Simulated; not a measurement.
# Formation energy and levels of the vacancy V_F in LiF (Fm-3m)

Charge states of V_F in LiF (Fm-3m), set against the band edges. Model: a cell of 64 host atoms with 1 F taken out.

Method: place-levels on PBEsol runs: charge-transition levels and formation energies with image-charge correction and potential alignment at the atomic sites; PAW set soft_1.

**1. Starting point**

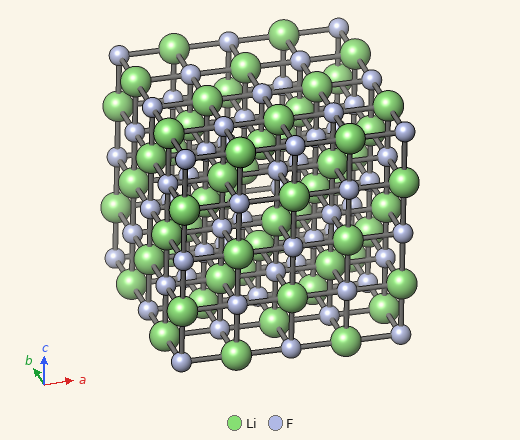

The cell as given, slightly off an axis (lithium green, fluorine light blue). Some periodic images of atoms are drawn too.

The cell holds 63 atoms: 32 Li and 31 F. Its edges and angles: a = 8.013 Å, b = 8.013 Å, c = 8.013 Å, α = 90.0°, β = 90.0°, γ = 90.0°. It derives from LiF (space group Fm-3m). Nearest the centre at fractional (0.250, 0.500, 0.500): Li12 at 2.00 Å, Li27 at 2.00 Å, Li28 at 2.00 Å, Li19 at 2.00 Å, Li25 at 2.00 Å, Li56 at 2.00 Å, F14 at 2.83 Å, F8 at 2.83 Å.

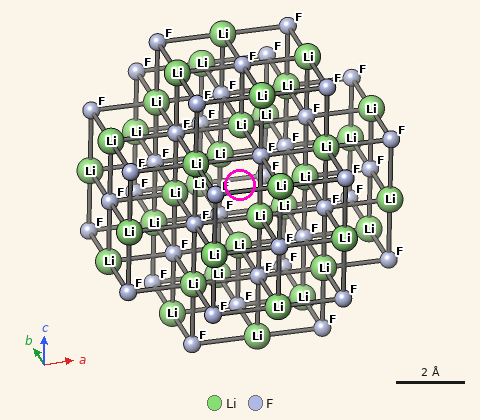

The atoms within 5 Å of the centre. A ring marks the centre wherever it is empty.

Screening for the image-charge correction: ε∞ = 2.09, ε0 = 9.46, from a response run on this crystal (DFPT, PBEsol) at that run's own cell.

The cell's shortest repeat is 8.0 Å.

**2. The runs of each charge state**

Levels follow from differences of total energies between charge states, each relaxed by itself.

Each atom starts 0.05 Å or so off its site in a random direction: a symmetric start keeps its symmetry, and would miss off-centre moves and Jahn–Teller distortions. Forces are taken at one point at (¼, ¼, ¼). The cell holds 1 electron more than the neutral one, with a uniform background that keeps it neutral on the whole.

The sampling was tested on the host first: at the k-points planned (1x1x1 shifted 0.25 0.25 0.25) its energy lies 0.000 eV an atom from the dense-mesh value, under the bound of 0.02 eV set for this test; that bounds the host's error, not the defect's.

One of the inputs; charge, spin and start change from state to state.

Input file qm1.relax/input.yaml:

```yaml
crystal:
  lattice:
    - [8.0131754, 0.0, 0.0]
    - [0.0, 8.0131754, 0.0]
    - [0.0, 0.0, 8.0131754]
  atoms:
    - { symbol: Li, position: [0.0, 0.0, 0.0] }
    - { symbol: Li, position: [0.0, 0.25, 0.25] }
[... 5 atom lines left out ...]
    - { symbol: F, position: [0.25, 0.25, 0.25] }
[... 3 atom lines left out ...]
    - { symbol: Li, position: [0.25, 0.25, 0.5] }
[... 1 atom line left out ...]
    - { symbol: F, position: [0.0, 0.25, 0.5] }
[... 1 atom line left out ...]
    - { symbol: F, position: [0.25, 0.25, 0.75] }
[... 2 atom lines left out ...]
    - { symbol: Li, position: [0.25, 0.5, 0.25] }
[... 1 atom line left out ...]
    - { symbol: F, position: [0.0, 0.5, 0.25] }
[... 2 atom lines left out ...]
    - { symbol: F, position: [0.25, 0.75, 0.25] }
    - { symbol: Li, position: [0.0, 0.5, 0.5] }
[... 1 atom line left out ...]
    - { symbol: Li, position: [0.25, 0.5, 0.75] }
    - { symbol: Li, position: [0.25, 0.75, 0.5] }
    - { symbol: F, position: [0.0, 0.5, 0.75] }
    - { symbol: F, position: [0.0, 0.75, 0.5] }
    - { symbol: F, position: [0.25, 0.75, 0.75] }
[... 1 atom line left out ...]
    - { symbol: Li, position: [0.5, 0.25, 0.25] }
[... 7 atom lines left out ...]
    - { symbol: Li, position: [0.5, 0.25, 0.75] }
[... 3 atom lines left out ...]
    - { symbol: F, position: [0.5, 0.25, 0.5] }
[... 6 atom lines left out ...]
    - { symbol: F, position: [0.5, 0.5, 0.25] }
[... 3 atom lines left out ...]
    - { symbol: Li, position: [0.5, 0.5, 0.5] }
[... 3 atom lines left out ...]
    - { symbol: F, position: [0.5, 0.5, 0.75] }
    - { symbol: F, position: [0.5, 0.75, 0.5] }
[... 1 atom line left out ...]
    - { symbol: F, position: [0.75, 0.75, 0.75] }
  host:
    repeats: [2, 2, 2]
    atoms:
      - { symbol: Li, position: [0.0, 0.0, 0.0] }
      - { symbol: Li, position: [0.0, 0.5, 0.5] }
      # ... 6 more atoms of the perfect host
total_charge: -1
basis:
  ecutwfc: 420
  xc_grid: 2
hamiltonian:
  xc: pbesol
  pseudopotentials: { kind: paw, paw: { folder: soft_1 }, xc_functional: pbe }
kpoints:
  mp_grid: { grid: [1, 1, 1], shift: [0.25, 0.25, 0.25] }
scf:
  occupations: { method: fixed }
  max_iter: 60
output:
  forces: true
  charged_corrections:
    epsilon: 2.09
    static_epsilon: 9.46
    defect_position: [0.25, 0.5, 0.5]
relax:
  f_tol: 0.02
  max_steps: 80
  random_displacement: { amplitude: 0.05, seed: 1544 }
checkpoint:
  write: "../qm1.relax.run"
  compress: false
  write_wavefunctions: true
  write_every: 100000
```

Started as:

```console
> dft run input.yaml --threads 4 --pin off --max-ram 7536MiB --backend cpu --events-out ev --progress --plain --runs-dir out
```

Defect states can disperse in a cell of this size, so the energy is taken again at a 2×2×2 shifted mesh, on the relaxed structure.

The run of this state that the levels use, under PBEsol:

Input file qm1.point/input.yaml:

```yaml
crystal:
  checkpoint: "../qm1.relax.run"
  host: checkpoint
total_charge: -1
basis:
  ecutwfc: 420
  xc_grid: 2
hamiltonian:
  xc: pbesol
  pseudopotentials: { kind: paw, paw: { folder: soft_1 }, xc_functional: pbe }
kpoints:
  mp_grid: { grid: [2, 2, 2], shift: [0.5, 0.5, 0.5] }
scf:
  occupations: { method: fermi_dirac, width: 0.01 }
  max_iter: 60
output:
  forces: true
  eigenvalues: true
  charged_corrections:
    epsilon: 2.09
    static_epsilon: 9.46
    defect_position: [0.25, 0.5, 0.5]
  eigenstates: { localisation: true }
  populations: true
  band_densities: [{ bands: [v1, v1] }, { bands: [c1, c1] }]
  write_density: true
  write_potential: true
  volumetric_format: npy
  elf: true
checkpoint:
  read: "../qm1.relax.run"
  write: "../qm1.point.run"
  compress: false
  write_wavefunctions: false
  write_every: 100000
```

Relaxations under PBEsol at one point at (¼, ¼, ¼); times on 4 threads of AMD EPYC 7B13 (Zen 3), shared host:

| charge | moment (μB) | occupations | outcome | steps | largest displacement against the far atoms (Å) | time |
| --- | --- | --- | --- | --- | --- | --- |
| −1 | 0 | fixed | converged | 4 | 0.09 | 19 s |
| 0 | 1 | fixed | converged | 4 | 0.05 | 31 s |
| +1 | 0 | fixed | converged | 4 | 0.19 | 18 s |

Single points under PBEsol at a 2×2×2 shifted mesh; times on 4 threads of AMD EPYC 7B13 (Zen 3), shared host:

| charge | moment (μB) | occupations | outcome | time |
| --- | --- | --- | --- | --- |
| −1 | 0 | fermi-dirac | converged | 30 s |
| 0 | 1 | fermi-dirac | converged | 61 s |
| +1 | 0 | fermi-dirac | converged | 28 s |

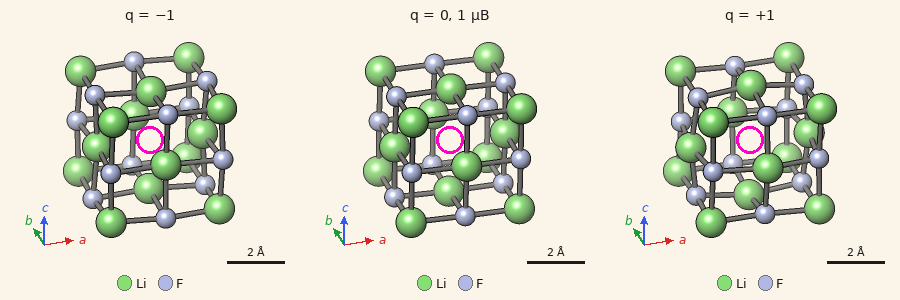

The structures near the centre after relaxation with PBEsol, by charge. A ring marks the centre wherever it is empty.

Distances (Å) from the ideal centre to the nearest atoms after relaxation with PBEsol:

| charge | moment (μB) | 1. | 2. | 3. | 4. | 5. | 6. |
| --- | --- | --- | --- | --- | --- | --- | --- |
| −1 | 0 | Li 1.93 | Li 1.93 | Li 1.93 | Li 1.93 | Li 1.93 | Li 1.94 |
| 0 | 1 | Li 2.04 | Li 2.04 | Li 2.05 | Li 2.05 | Li 2.05 | Li 2.05 |
| +1 | 0 | Li 2.18 | Li 2.19 | Li 2.19 | Li 2.19 | Li 2.19 | Li 2.19 |

**3. Placing the levels, PBEsol**

A charged cell interacts with its images and the background, and its potential has another zero than the host's. place-levels removes the first by a point-charge model, screened by the static dielectric constant since the ions have relaxed around the charge, and the second by comparing potentials at atoms far from the defect.

The host is a run of the defect-free crystal in the same cutoffs, grids and k-points, so that basis and sampling errors cancel in part in the differences. The host is run in a cell of 8 atoms on a matching mesh. Its band edges are searched through the zone by a band path, so the gap is smaller than, or equal to, that on the mesh. Chemical potentials are energies per atom of F (F2 molecule), run with the same functional and cutoff.

Input file levels.point.yaml:

```yaml
host:
  run: host.point.run
states: [qm1.point.run, q0_M1.point.run, qp1.point.run]
geometry_from:
  qm1.point.run: qm1.relax.run
  q0_M1.point.run: q0_M1.relax.run
  qp1.point.run: qp1.relax.run
chemical_potentials:
  F:
    energy: -797.650638
    dataset: "<sha256 of the dataset>"
epsilon: 2.09
static_epsilon: 9.46
vertical:
  - { from: qm1.point.run, to: qm1.point_neutral.run }
  - { from: qp1.point.run, to: qp1.point_neutral.run }
```

Started as:

```console
> dft place-levels levels.point.yaml -- --threads 4 --pin off --max-ram 7536MiB
```

Numbers of over 12 decimals in the logs are rounded to 6 here.

The program printed:

```text
[... repeated set-up lines and file paths are left out, and long positions are rounded to six places ...]
(+1/0) 6.081 eV above the valence edge, 2.976 eV under the conduction edge
(0/-1) 7.423 eV above the valence edge, 1.635 eV under the conduction edge
formation energy of charge +1: +0.919 eV with the Fermi level at the valence edge
formation energy of charge 0: +7.000 eV with the Fermi level at the valence edge
formation energy of charge -1: +14.423 eV with the Fermi level at the valence edge
vertical -1 to 0: no energy, since no alignment is typed
  the change from vertical[0].from (qm1.point.run) to vertical[0].to (qm1.point_neutral.run): by its potential at epsilon 2.09 it stands at 0.250 0.500 0.500, with an rms radius of about 1.4 Å (0.8 0.8 0.8 Å across the planes of the cell's vectors); [...]
vertical +1 to 0: no energy, since no alignment is typed
  the change from vertical[1].from (qp1.point.run) to vertical[1].to (qp1.point_neutral.run): by its potential at epsilon 2.09 it stands at 0.250 0.499 0.500, with an rms radius of about 1.4 Å (0.8 0.8 0.8 Å across the planes of the cell's vectors); [...]
  edges by pbesol, gap 9.058 eV; the host is sampled to repeats of 22.66 Å
  the defect's cells are sampled to repeats of 22.66 Å, like sampling
  charge +1: -31412.3904 eV with its correction of +0.083 eV, at epsilon 9.46, aligned at sites: -0.1869 eV, mean over 37 atomic sites at or beyond 4.01 Å from the defect at [0.2500, 0.5000, 0.5000], with +0.000000 for the charge's moments and without [...]
  charge 0: +0.000 eV for its dipole among its images, +0.000 omitted
  charge -1: -31396.8932 eV with its correction of +0.420 eV, at epsilon 9.46, aligned at sites: -0.1503 eV, mean over 37 atomic sites at or beyond 4.01 Å from the defect at [0.2500, 0.5000, 0.5000], with +0.000000 for the charge's moments and without [...]
```

The job ended after 0.35 s (4 threads of AMD EPYC 7B13 (Zen 3), shared host).

Levels between the charges placed, in eV above the valence top:

|  | gap (eV) | (+1/0) | (0/−1) |
| --- | --- | --- | --- |
| PBEsol | 9.06 | 6.08 | 7.42 |

Corrections by state:

| charge | moment (μB) | image terms and alignment (eV) | band filling (eV) | ε used | over the lowest of its charge, as the program ranks them, band filling apart (eV) |
| --- | --- | --- | --- | --- | --- |
| +1 | 0.0 | 0.083 | - | 9.46 | 0.000 |
| 0 | 1.0 | 0.000 | - | - | 0.000 |
| −1 | 0.0 | 0.420 | - | 9.46 | 0.000 |

The charged structures listed were also run neutral, and place-levels reads from each pair, by the potential or the spins, how wide the charge is by which they differ; that can be the carrier of either run.

| charge | rms radius (Å) | spread where it is widest against the cell (Å) | wide from (Å) | reading |
| --- | --- | --- | --- | --- |
| +1 | 1.4 | 0.82 | 1.39 | narrow |
| −1 | 1.4 | 0.80 | 1.39 | narrow |

The neutral runs of these pairs need not share the spin of the lowest neutral state, and very wide values only mean spread over the cell.

Chemical potentials of the elements' reference phases, run alike. Formation energies (elemental references), with the Fermi level at the valence top and at the conduction bottom (gap 9.06 eV):

| charge | at valence top (eV) | at conduction bottom (eV) | correction included (eV) |
| --- | --- | --- | --- |
| +1 | 0.92 | 9.98 | 0.08 |
| 0 | 7.00 | 7.00 | 0.00 |
| −1 | 14.42 | 5.37 | 0.42 |

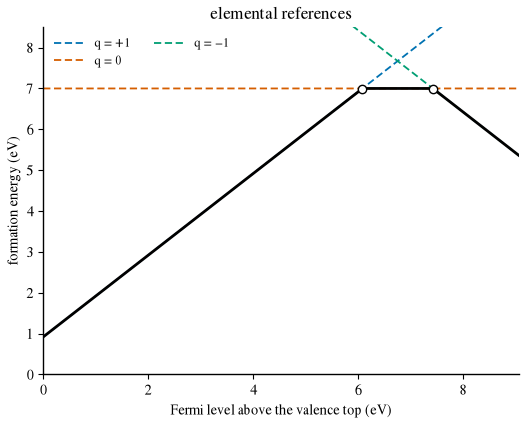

Formation energy against Fermi level; the thick line follows the lowest charge state and circles mark the transition levels.

**4. Effect of the sampling**

The relaxations' own energies give the levels at their sampling, for comparison.

Input file levels.relax_mesh.yaml:

```yaml
host:
  run: host.relax.run
states: [qm1.relax.run, q0_M1.relax.run, qp1.relax.run]
chemical_potentials:
  F:
    energy: -797.650638
    dataset: "<sha256 of the dataset>"
```

Started as:

```console
> dft place-levels levels.relax_mesh.yaml -- --threads 4 --pin off --max-ram 7536MiB
```

The program printed:

```text
(+1/0) 6.081 eV above the valence edge, 2.976 eV under the conduction edge
(0/-1) 7.423 eV above the valence edge, 1.635 eV under the conduction edge
formation energy of charge +1: +0.919 eV with the Fermi level at the valence edge
formation energy of charge 0: +7.000 eV with the Fermi level at the valence edge
formation energy of charge -1: +14.423 eV with the Fermi level at the valence edge
  edges by pbesol, gap 9.057 eV; the host is sampled to repeats of 11.33 Å
[... the lines on each state left out ...]
```

Run time: 0.13 s. Hardware: 4 threads.

Levels between neighbouring charges, in eV above the valence top:

|  | gap (eV) | (+1/0) | (0/−1) |
| --- | --- | --- | --- |
| one point at (¼, ¼, ¼) | 9.06 | 6.08 | 7.42 |
| a 2×2×2 shifted mesh | 9.06 | 6.08 | 7.42 |

Going from one point at (¼, ¼, ¼) to a 2×2×2 shifted mesh moves the levels that carry no band-filling term by up to 0.00 eV and formation energies against the elements by up to 0.00 eV.

**5. Results**

| Item | Value |
| --- | --- |
| gap of the host | 9.06 eV (PBEsol) |
| level (plus 1/0) | 6.08 eV above the valence top |
| level (0/minus 1) | 7.42 eV above the valence top |
| lowest of the charges placed, just above the valence top (0.02 eV) | +1 |
| lowest of the charges placed, just below the conduction bottom (0.02 eV) | −1 |
| lowest formation energy at mid-gap of the charges run, elemental references | 5.45 eV |

Of the charges placed (−1, 0 and +1), the lowest changes at 6.08 eV (+1/0) and 7.42 eV (0/−1) above the valence top, in a gap of 9.06 eV. Charges above +1 and below −1 were not placed, so these runs say nothing of levels that involve them. States placed: +1 at 0 μB; 0 at 1 μB; −1 at 0 μB. Other spin states or structures, where not listed, weren't placed. Going from one point at (¼, ¼, ¼) to a 2×2×2 shifted mesh moves the levels that carry no band-filling term by up to 0.00 eV and formation energies against the elements by up to 0.00 eV. Keep in mind: the images are only 8.0 Å apart; PBEsol makes the gap too small and tends to spread out bound carriers; where a gas molecule sets a chemical potential or the host's formation energy, its binding is uncorrected.

[Logs are printed without paths, hosts, clocks, repeated set-up lines and the standing remarks that a program may print on its own settings, such as how far it seeks lower states.]

[Hosts, paths, dates, database ids (printed as entryN), source tags and the programs' standing remarks are cut or masked in the printed files.]

[Where a table of states has a column of steps, it counts the stored structures, which are thinned; the runs took as many ionic steps or more.]

[A defect's name tells the site on which it was built; relaxed atoms can leave that site.]

[For some hosts the program warned that the k-mesh of the response run may be too coarse for force constants and the static dielectric constant; such warnings are not shown here.]
